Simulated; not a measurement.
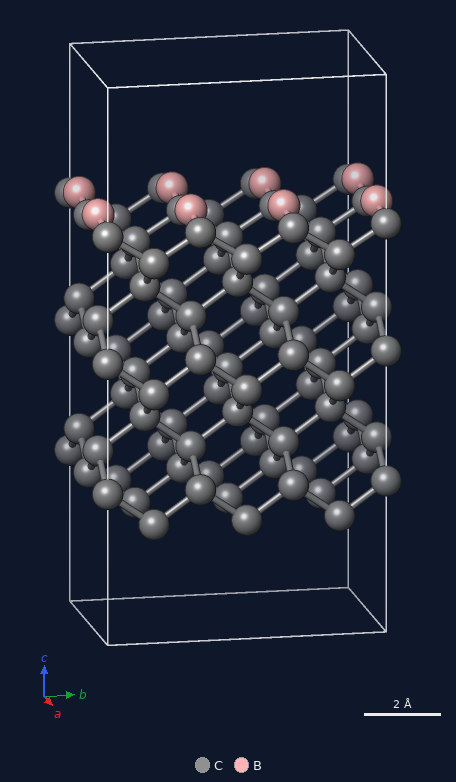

*The structure (ball-and-stick view of the 2 × 3 repeat of the cell, with the vacuum cut short, seen slightly off an axis). An atom can appear more than once, as a periodic image.*

Near neighbours in the periodic cell (some may lie outside the picture): C has 2 C at 1.54 Å; C has 4 C at 1.48 to 1.56 Å; C has 2 B at 1.29 Å and 2 C at 1.48 Å; B has 2 C at 1.29 Å.

# Single-point calculation of BC10 (part 1 of 2)

BC10 (slab, 11 atoms in the cell), computed with DFT PBEsol, scalar-relativistic, plane waves, PAW, spin-polarised.

The structure derives from an entry of the Crystallography Open Database. It belongs to a series of runs on one base structure; here: B lifted by -0.55 A from its best place. Figures and captions count atoms from 1; the log counts them from 0 in places.

The program's output:
```
Engine: dft, aarch64-unknown-linux-gnu
Pseudopotentials: kind: paw
Pseudopotential: C, paw, valence charge 4, recommended cutoff 420 eV (normal), C.paw
Pseudopotential: B, paw, valence charge 3, recommended cutoff 420 eV (normal), B.paw
Functional definition: PBEsol
  exchange = pbesol_x
  correlation = pbesol_c
Crystal: 11 atoms, lattice volume = 170.474 Å³
Basis set: ecut = 420 eV, 3323 PW (Γ), exchange–correlation on 36×36×384 points (8 copies of the dense FFT grid, shifted against one another)
Bands: 33, of which v1, the nominal top of the filled ones, is band 22 counted from 1 (21 counted from 0)
Symmetry: 4 space group operations
k-points: 36 of 121
Non-local potential: C, projectors of the file, l = 0: 2, l = 1: 2, l = 2: 1
Non-local potential: B, projectors of the file, l = 0: 2, l = 1: 2, l = 2: 1
PAW form: soft (Blöchl's): semilocal exchange-correlation on the pseudo side does not see the compensation charge
PAW frozen core: C, regenerated for the run's functional, and the local potential with it (the file was generated under x = pbe(κ = 0.804, μ = 0.2195149727645171), c = pbe(β = 0.06672455060314922))
PAW frozen core: B, regenerated for the run's functional, and the local potential with it (the file was generated under x = pbe(κ = 0.804, μ = 0.2195149727645171), c = pbe(β = 0.06672455060314922))
PAW one-centre angular grid: C, 110 points (default); XC on 64 Gauss nodes
PAW one-centre angular grid: B, 110 points (default); XC on 64 Gauss nodes
Initial density: superposition of atomic densities (neutral atoms: chi_scale 0, normalization atom)
Starting moments: Σ|m| = 1 μB on 1 of 11 sites
Initial wavefunctions: pseudopotential atomic-orbital guess
Functional: x = pbesol(κ = 0.804, μ = 0.12345679012345678), c = pbesol(β = 0.046)
SCF iter   1: F=—  HF=-2614.336675 eV  |F-HF|=—  |Δ(HF+E_count)|=         —  Δρ=5.07e-2 (↑4.73e-2 ↓5.07e-2)  dr2=1.50e1  dr2_m=1.27e-1  M=0.169 μB ∫|m|=0.226 μB  β_m=0.30  ethr=3.10e-3  p=-0.000 e·Å  D=-1.04e-7 V/Å  ΔV_dip=0.00 eV  dr2_dipole=1.50e0  V_vac-E_F(+/−)=8.00/8.00 eV  ⟨swp⟩=8.6  Hψ=15802  notcnv=0  defer=91
efield: sawtooth ramp at fractional position 0.9472 (placed from the atoms, in the widest stretch of the axis that holds none; the zero of the levels goes with the place), width 0.0400; the density the first Hamiltonian is built on has a dipole p = -0.000 e·Å; the dipole correction subtracts the counter field D = -1.04e-7 V/Å, which shifts the + side's vacuum level by +0.00 eV against the − side's; the planar-averaged density in the ramp window peaks in size at 3.1e-7 e/Å³
preconditioner: auto → Resta (q_TF=auto, 2.169 Å⁻¹)  ε∞=2.3  [insulator: Δε(μ)=0.048 eV  Ē_g=16.316 eV  σ=0.050 eV  W_gap=0.50  n_scr=18 (ndim 8)  ℏωp=18.6 eV  f_vac=0.568  D(μ)=2.21/eV (n_scr^D=12)  ε∞_Penn≈2.3  vacuum switching on, ρ_ref=1.9e-2 e/Å³]
spin=Collinear: Resta preconditioning applied to the charge; magnetization (m = ρ↑ − ρ↓) channel mixes plain (no charge-response kernel on spin).
SCF iter   2: F=—  HF=-2615.770843 eV  |F-HF|=—  |Δ(HF+E_count)|=    1.43e0  Δρ=5.30e-2 (↑4.97e-2 ↓5.30e-2)  dr2=3.23e2  dr2_m=3.12e-2  M=0.412 μB ∫|m|=0.425 μB  β_m=0.30  ethr=3.10e-3  p=0.233 e·Å  D=2.47e-1 V/Å  ΔV_dip=-6.67 eV  dr2_dipole=1.56e2  V_vac-E_F(+/−)=3.33/10.00 eV  ⟨swp⟩=3.6  Hψ=5226  notcnv=0  defer=456  κ⁻¹=1.0e0(r=1)
preconditioner: auto → LDOS  [metal: Δε(μ)=0.050 eV  Ē_g=15.788 eV  σ=0.050 eV  W_gap=0.45  n_scr=18 (ndim 8)  ℏωp=18.6 eV  f_vac=0.571  D(μ)=0.85/eV (n_scr^D=8)]
spin=Collinear: LDOS preconditioning applied to the charge; magnetization (m = ρ↑ − ρ↓) channel mixes plain (no charge-response kernel on spin).
SCF iter   3: F=—  HF=-2611.358574 eV  |F-HF|=—  |Δ(HF+E_count)|=    4.41e0  Δρ=3.03e-2 (↑2.91e-2 ↓3.03e-2)  dr2=8.48e0  dr2_m=4.28e-2  M=0.106 μB ∫|m|=0.152 μB  β_m=0.30  ethr=3.10e-3  p=0.014 e·Å  D=1.52e-2 V/Å  ΔV_dip=-0.41 eV  dr2_dipole=2.66e0  V_vac-E_F(+/−)=6.96/7.37 eV  ⟨swp⟩=3.1  Hψ=4040  notcnv=0  defer=428  κ⁻¹=1.1e-3(r=2)
SCF iter   4: F=—  HF=-2609.866758 eV  |F-HF|=—  |Δ(HF+E_count)|=    1.49e0  Δρ=8.84e-3 (↑8.02e-3 ↓8.84e-3)  dr2=8.64e-1  dr2_m=2.19e-2  M=0.110 μB ∫|m|=0.132 μB  β_m=0.30  ethr=3.10e-3  p=0.089 e·Å  D=9.47e-2 V/Å  ΔV_dip=-2.56 eV  dr2_dipole=3.14e-1  V_vac-E_F(+/−)=4.38/6.94 eV  ⟨swp⟩=4.0  Hψ=5475  notcnv=0  defer=403  κ⁻¹=7.5e-5(r=3)
SCF iter   5: F=—  HF=-2609.825161 eV  |F-HF|=—  |Δ(HF+E_count)|=   4.16e-2  Δρ=5.18e-3 (↑4.37e-3 ↓5.18e-3)  dr2=2.86e-1  dr2_m=1.26e-2  M=0.094 μB ∫|m|=0.114 μB  β_m=0.30  ethr=2.01e-3  p=0.127 e·Å  D=1.35e-1 V/Å  ΔV_dip=-3.64 eV  dr2_dipole=7.00e-2  V_vac-E_F(+/−)=3.65/7.29 eV  ⟨swp⟩=3.9  Hψ=3726  notcnv=0  defer=404  κ⁻¹=1.1e-5(r=4)
SCF iter   6: F=—  HF=-2609.817437 eV  |F-HF|=—  |Δ(HF+E_count)|=   7.72e-3  Δρ=3.05e-3 (↑2.08e-3 ↓3.05e-3)  dr2=6.62e-2  dr2_m=7.02e-3  M=0.086 μB ∫|m|=0.101 μB  β_m=0.30  ethr=6.65e-4  p=0.156 e·Å  D=1.66e-1 V/Å  ΔV_dip=-4.48 eV  dr2_dipole=2.56e-2  V_vac-E_F(+/−)=3.19/7.67 eV  ⟨swp⟩=3.2  Hψ=3708  notcnv=0  defer=399  κ⁻¹=2.4e-6(r=5)
SCF iter   7: F=—  HF=-2609.819653 eV  |F-HF|=—  |Δ(HF+E_count)|=   2.22e-3  Δρ=2.29e-3 (↑1.49e-3 ↓2.29e-3)  dr2=4.37e-2  dr2_m=4.12e-3  M=0.076 μB ∫|m|=0.089 μB  β_m=0.47  ethr=1.54e-4  p=0.152 e·Å  D=1.61e-1 V/Å  ΔV_dip=-4.36 eV  dr2_dipole=1.81e-2  V_vac-E_F(+/−)=3.33/7.69 eV  ⟨swp⟩=3.6  Hψ=3404  notcnv=0  defer=373
Mixer restart at iter 7: flushing history
spin-set hold released at iteration 7 (site moments contracting): the magnetisation degrees of freedom join the quasi-Newton model from the next iteration; the mixer history was flushed
SCF iter   8: F=—  HF=-2609.823292 eV  |F-HF|=—  |Δ(HF+E_count)|=   3.64e-3  Δρ=1.59e-3 (↑9.82e-4 ↓1.59e-3)  dr2=2.42e-2  dr2_m=1.76e-3  M=0.060 μB ∫|m|=0.071 μB  β_m=0.63  ethr=1.02e-4  p=0.153 e·Å  D=1.62e-1 V/Å  ΔV_dip=-4.37 eV  dr2_dipole=9.85e-3  V_vac-E_F(+/−)=3.31/7.68 eV  ⟨swp⟩=1.3  Hψ=2087  notcnv=0  defer=370
density mixer auto → msr1: a metal under ldos (density of states about μ 0.53 of a free-electron gas's, 18 screened modes)
SCF iter   9: F=—  HF=-2609.826575 eV  |F-HF|=—  |Δ(HF+E_count)|=   3.28e-3  Δρ=2.75e-4 (↑2.75e-4 ↓2.40e-4)  dr2=2.88e-4  dr2_m=7.01e-5  M=0.017 μB ∫|m|=0.022 μB  β_m=0.68  ethr=5.64e-5  p=0.155 e·Å  D=1.64e-1 V/Å  ΔV_dip=-4.43 eV  dr2_dipole=5.12e-5  V_vac-E_F(+/−)=3.17/7.59 eV  ⟨swp⟩=2.9  Hψ=3205  notcnv=0  defer=370
SCF iter  10: F=—  HF=-2609.826783 eV  |F-HF|=—  |Δ(HF+E_count)|=   2.08e-4  Δρ=1.79e-4 (↑1.15e-4 ↓1.79e-4)  dr2=1.41e-4  dr2_m=2.01e-5  M=0.015 μB ∫|m|=0.017 μB  β_m=0.63  ethr=6.70e-7  p=0.155 e·Å  D=1.65e-1 V/Å  ΔV_dip=-4.45 eV  dr2_dipole=3.63e-8  V_vac-E_F(+/−)=3.15/7.60 eV  ⟨swp⟩=3.4  Hψ=5094  notcnv=0  defer=372
SCF iter  11: F=—  HF=-2609.826813 eV  |F-HF|=—  |Δ(HF+E_count)|=   2.98e-5  Δρ=9.48e-5 (↑6.43e-5 ↓9.48e-5)  dr2=3.37e-5  dr2_m=6.82e-6  M=0.012 μB ∫|m|=0.013 μB  β_m=0.63  ethr=3.28e-7  p=0.156 e·Å  D=1.65e-1 V/Å  ΔV_dip=-4.46 eV  dr2_dipole=2.05e-6  V_vac-E_F(+/−)=3.14/7.60 eV  ⟨swp⟩=2.2  Hψ=3483  notcnv=0  defer=373
SCF iter  12: F=—  HF=-2609.826832 eV  |F-HF|=—  |Δ(HF+E_count)|=   1.97e-5  Δρ=4.65e-5 (↑4.65e-5 ↓4.03e-5)  dr2=1.17e-5  dr2_m=2.32e-6  M=0.007 μB ∫|m|=0.008 μB  β_m=0.59  ethr=7.84e-8  p=0.156 e·Å  D=1.66e-1 V/Å  ΔV_dip=-4.47 eV  dr2_dipole=4.78e-6  V_vac-E_F(+/−)=3.13/7.60 eV  ⟨swp⟩=2.8  Hψ=4548  notcnv=0  defer=373
SCF iter  13: F=—  HF=-2609.826840 eV  |F-HF|=—  |Δ(HF+E_count)|=   7.91e-6  Δρ=3.01e-5 (↑3.01e-5 ↓2.48e-5)  dr2=2.85e-6  dr2_m=9.84e-7  M=0.005 μB ∫|m|=0.005 μB  β_m=0.75  ethr=2.71e-8  p=0.156 e·Å  D=1.66e-1 V/Å  ΔV_dip=-4.48 eV  dr2_dipole=1.24e-6  V_vac-E_F(+/−)=3.12/7.60 eV  ⟨swp⟩=2.5  Hψ=3806  notcnv=0  defer=373
SCF iter  14: F=—  HF=-2609.826844 eV  |F-HF|=—  |Δ(HF+E_count)|=   4.31e-6  Δρ=1.96e-5 (↑1.96e-5 ↓1.56e-5)  dr2=1.30e-6  dr2_m=2.73e-7  M=0.003 μB ∫|m|=0.003 μB  β_m=0.69  ethr=6.62e-9  p=0.156 e·Å  D=1.66e-1 V/Å  ΔV_dip=-4.48 eV  dr2_dipole=1.17e-7  V_vac-E_F(+/−)=3.12/7.60 eV  ⟨swp⟩=2.6  Hψ=3785  notcnv=0  defer=373
SCF iter  15: F=—  HF=-2609.826845 eV  |F-HF|=—  |Δ(HF+E_count)|=   1.00e-6  Δρ=8.67e-6 (↑8.67e-6 ↓4.91e-6)  dr2=2.23e-7  dr2_m=5.34e-8  M=0.001 μB ∫|m|=0.001 μB  β_m=0.84  ethr=3.03e-9  p=0.156 e·Å  D=1.66e-1 V/Å  ΔV_dip=-4.48 eV  dr2_dipole=2.36e-8  V_vac-E_F(+/−)=3.12/7.60 eV  ⟨swp⟩=2.7  Hψ=4037  notcnv=0  defer=373
SCF iter  16: F=—  HF=-2609.826846 eV  |F-HF|=—  |Δ(HF+E_count)|=   4.69e-7  Δρ=2.39e-6 (↑2.39e-6 ↓2.07e-6)  dr2=5.55e-8  dr2_m=1.71e-9  M=0.000 μB ∫|m|=0.000 μB  β_m=0.82  ethr=2.33e-10  p=0.156 e·Å  D=1.66e-1 V/Å  ΔV_dip=-4.48 eV  dr2_dipole=1.75e-8  V_vac-E_F(+/−)=3.12/7.60 eV  ⟨swp⟩=31.6  Hψ=30479  notcnv=0
SCF iter  17: F=—  HF=-2609.826846 eV  |F-HF|=—  |Δ(HF+E_count)|=   3.13e-8  Δρ=1.20e-6 (↑1.20e-6 ↓1.07e-6)  dr2=9.17e-9  dr2_m=4.41e-10  M=0.000 μB ∫|m|=0.000 μB  β_m=0.73  ethr=1.29e-10  p=0.156 e·Å  D=1.66e-1 V/Å  ΔV_dip=-4.48 eV  dr2_dipole=1.92e-10  V_vac-E_F(+/−)=3.12/7.60 eV  ⟨swp⟩=14.5  Hψ=18754  notcnv=0
SCF iter  18: F=—  HF=-2609.826846 eV  |F-HF|=—  |Δ(HF+E_count)|=  7.16e-10  Δρ=4.05e-7 (↑4.05e-7 ↓3.80e-7)  dr2=9.02e-10  dr2_m=1.36e-10  M=0.000 μB ∫|m|=0.000 μB  β_m=0.69  ethr=2.13e-11  p=0.156 e·Å  D=1.66e-1 V/Å  ΔV_dip=-4.48 eV  dr2_dipole=2.17e-13  V_vac-E_F(+/−)=3.12/7.60 eV  ⟨swp⟩=11.1  Hψ=16638  notcnv=0
SCF iter  19: F=-2609.826846 eV  HF=-2609.826846 eV  |F-HF|=1.23e-10  |Δ(HF+E_count)|=  6.74e-10  Δρ=1.79e-7 (↑1.79e-7 ↓1.49e-7)  dr2=1.81e-10  dr2_m=3.12e-11  M=0.000 μB ∫|m|=0.000 μB  ethr=2.10e-12  p=0.156 e·Å  D=1.66e-1 V/Å  ΔV_dip=-4.48 eV  dr2_dipole=3.63e-11  V_vac-E_F(+/−)=3.12/7.60 eV  ⟨swp⟩=10.7  Hψ=15541  notcnv=0
SCF 1 converged in 19 iterations: F = -2609.826846 eV  dr2 = 1.81e-10
  greatest PAW one-centre occupation: 0.725 electrons in one spin orbital (limit 2), on the C atom at site 9 (counted from 0), in its partial waves of l = 0
```

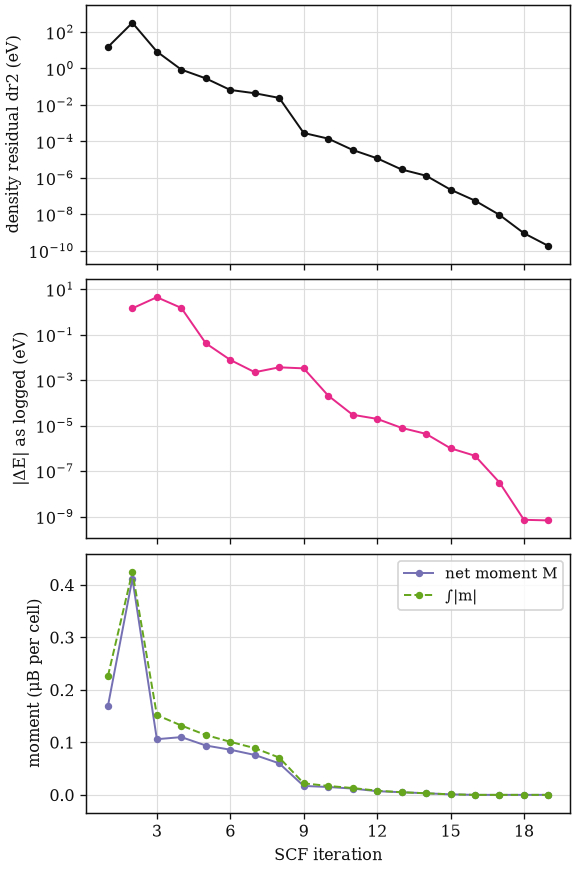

*Convergence of the self-consistent field: density residual dr2, size of the energy change and magnetic moment against the SCF iteration.*

The residual comes down, with one marked jump up, by a factor of about 20, at step 2. The net moment goes from 0.2 to 0.0 μB per cell, and ∫|m| falls to zero.

Time and hardware: the PBEsol single point behind this (11 atoms in its input) took 59 s (wall time) on 2 threads of Arm Neoverse V2, with a peak memory of 0.58 GiB. Launch command: `dft run input.yaml --threads 2 --pin off --max-ram 5120MiB --backend cpu --events-out ev --progress --plain --runs-dir out`. The host was shared, and the program was a development build.
